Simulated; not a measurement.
## Run report: Li₉Si, single-point calculation

Li₉Si, multiplicity 2, computed with UKS r2SCAN-D4/def2-TZVPD.

The geometry comes from this level: r2SCAN-D4/def2-SVPD.

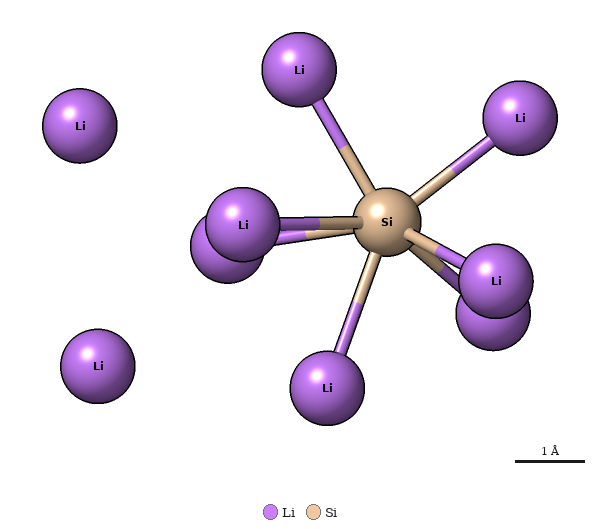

The structure (ball-and-stick view, seen at a tilt). Sticks mark near contacts. Bond lengths as drawn: Li–Si 2.47 to 2.63 Å.

## Input file
```yaml
crystal:
  periodic: [false, false, false]
  atoms:
    - {symbol: Li, position_ang: [-0.862638, -2.231989, 1.570944]}
    - {symbol: Li, position_ang: [-2.870008, -3.512688, -0.175576]}
    - {symbol: Li, position_ang: [-0.354068, -3.043813, -2.096966]}
    - {symbol: Li, position_ang: [-0.469308, 0.019263, -2.554823]}
    - {symbol: Li, position_ang: [-3.325401, -3.308556, 3.161455]}
    - {symbol: Li, position_ang: [-0.743271, 0.586161, 0.691892]}
    - {symbol: Li, position_ang: [-3.265348, -0.902217, 1.170599]}
    - {symbol: Li, position_ang: [-3.055126, -1.659518, -2.756399]}
    - {symbol: Li, position_ang: [-1.715480, -0.211979, 3.767539]}
    - {symbol: Si, position_ang: [-1.580051, -1.339164, -0.796263]}
basis:
  gaussian: {orbitals: def2-TZVPD, initial_orbitals: start.molden}
magnetization: {spin_polarized: true, initial_magnetization: 1}
hamiltonian: {xc: r2scan, dispersion: d4}
scf: {omitted_lower_state_checks: [starts]}
output: {orbitals: {seedname: orbitals}}
```

Command:
```bash
dft run in.yaml --threads 4 --pin off --events-out ev --progress --plain --max-ram 3916MiB
```

## Output
```
Functional definition: r2SCAN
  name "r2SCAN"
  cite "Furness, Kaplan, Ning, Perdew & Sun, J. Phys. Chem. Lett. 11, 8208 (2020) doi:10.1021/acs.jpclett.0c02405"
  cite "Furness, Kaplan, Ning, Perdew & Sun, J. Phys. Chem. Lett. 11, 9248 (2020) doi:10.1021/acs.jpclett.0c03077"
  parent r2scan
  parameter k0 = 0.174
  parameter k1 = 0.065
  parameter a1 = 4.9479
  exchange = r2scan_x(k0 = k0, k1 = k1, a1 = a1)
  correlation = r2scan_c
these checks for a lower state are left out or cut short: starts
1760 factors; their error is unknown
mean field evaluation 1: about -9718.3786 eV, gradient 4.9e0 eV
mean field evaluation 2: about -9718.4444 eV, gradient 1.6e-1 eV
mean field evaluation 4: about -9718.4295 eV, gradient 5.4e-1 eV
mean field evaluation 8: about -9718.4540 eV, gradient 9.5e-2 eV
mean field evaluation 16: about -9718.4554 eV, gradient 2.0e-5 eV
mean field -9718.45543915 eV, -357.1466499829 hartree, gradient 6.2e-6 eV, S^2 1.254326; 0 other end points of the search recorded, 0 dependent functions left out
reference -9718.45551364 eV, -357.1466527204 hartree; 21, 20 occupied and 175, 176 virtual orbitals, 1760 factors
Total energy: -9718.48929548 eV, -357.1478941802 hartree
Checks for a lower state left out: starts
```

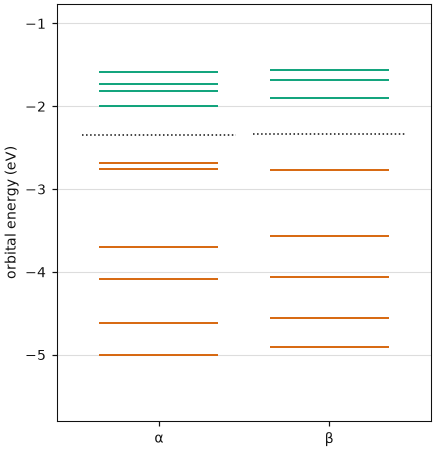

Orbital energies near the frontier for α and β spins; the dotted line parts filled from empty levels, and levels within 0.02 eV of each other stand side by side. α: highest filled −2.69 eV, lowest empty −1.99 eV, 0.70 eV apart; β: highest filled −2.77 eV, lowest empty −1.90 eV, 0.87 eV apart.

## Results in brief

| quantity | value |
| --- | --- |
| outcome | converged |
| total energy | −9718.4893 eV |
| mean-field energy | −9718.4555 eV |
| dispersion energy | −0.0338 eV |
| ⟨S²⟩ | 1.254 |
| SCF solution under orbital rotations | stable |
| HOMO (either spin) | −2.69 eV |
| LUMO (either spin) | −1.99 eV |
| hardware | 4 threads of Arm Neoverse V1, 23 GiB of memory available, shared host |
| wall time | 37 s (CPU time 2.4 min) |
| peak memory | 0.77 GiB |

## Notes

⟨S²⟩ is 1.25 against 0.75 for a pure state: the solution is spin-contaminated.
